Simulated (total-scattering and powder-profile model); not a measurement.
# How small crystallites broaden the lines of MgCl₂

MgCl₂ (space group Pmma, No. 51), a = 6.321 Å, b = 3.669 Å and c = 6.510 Å (computed by DFT). The lines were simulated for Cu Kα₁ and Kα₂ radiation with everything equal but the crystallites: large ones, ones of 100 nm and 20 nm, and ones with a microstrain of 0.4 %. The left panel shows the shape that the simulation gives one line, without its neighbours; the right one shows the widths of all lines. All widths are those of the Kα₁ line alone; the Kα₂ line beside it widens the peak that is measured.

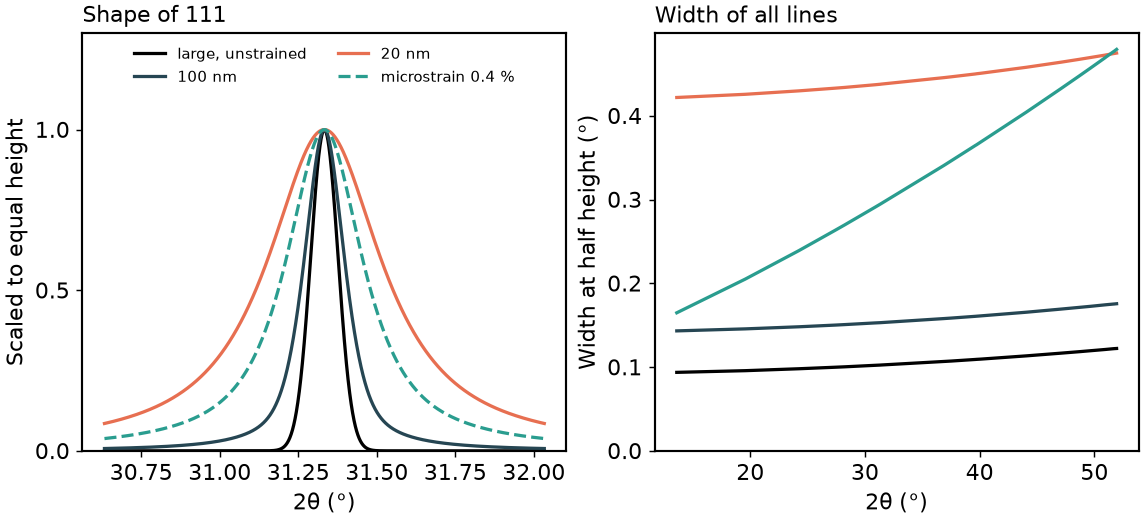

(111) at 31.3° is 0.102° wide for large, unstrained crystallites, which is the instrument's share, and 0.438° for crystallites of 20 nm. Scherrer's formula D = 0.9λ/(β cos θ), with the difference of 0.335° as β, gives 25 nm against the 20 nm put in; the two widths don't simply add, since the instrument's part is Gaussian and that of the size Lorentzian. Microstrain, a spread of the lattice constants, broadens lines by 4ε tan θ and so acts most at high angles (0.165° to 0.479° wide over this range at 0.4 %), while the size broadens them by 1/cos θ, nearly evenly at low angles. That difference tells the two apart. MgCl₂ normally takes another structure (R3̄m).
